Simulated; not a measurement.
# Relaxation around Ti on the Ba site in BaO

Ti on the Ba site in BaO, a crystal with space group Fm3̄m: charge state −1, in a supercell of 54 atoms whose total spin moment was set to 1 μB. The atoms were relaxed with r²SCAN.

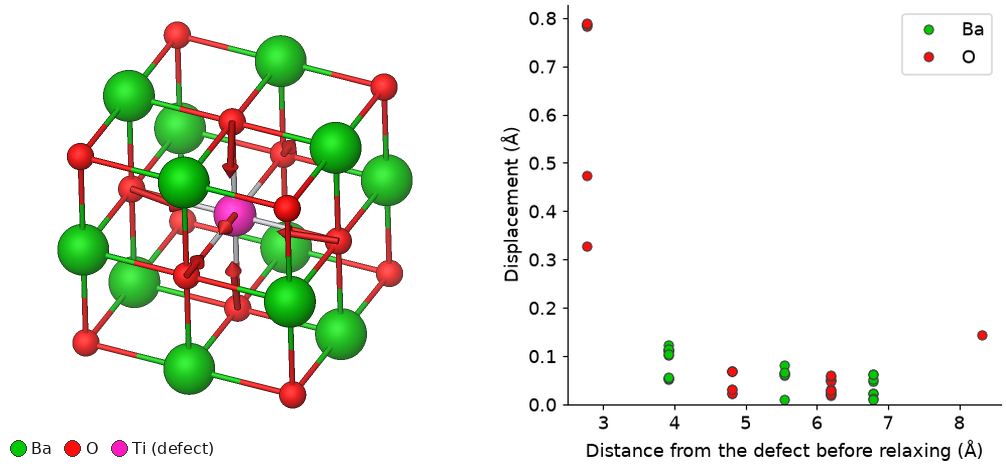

Left: the surroundings of the defect before relaxing, with arrows 2 times as long as the displacements. Right: how far each other atom moves.

The nearest neighbours of the Ti atom are six O. Some of them move toward it and others away: O from 2.77 Å to 1.85–3.55 Å. Four Ba from farther out come as near as that, 3.67 Å away. Ti itself leaves the site's centre by 0.45 Å. The largest displacement of another atom is 0.79 Å; beyond 5.9 Å, half the shortest distance between a defect and its periodic image, no atom moves by more than 0.15 Å.

Run time: 22 min on 4 threads of Arm Neoverse V1, shared host (relaxation of atoms, r2SCAN, spin-polarised, Ba26TiO27, 54 atoms, charge -1, k-mesh 1×1×1, cutoff 500 eV).
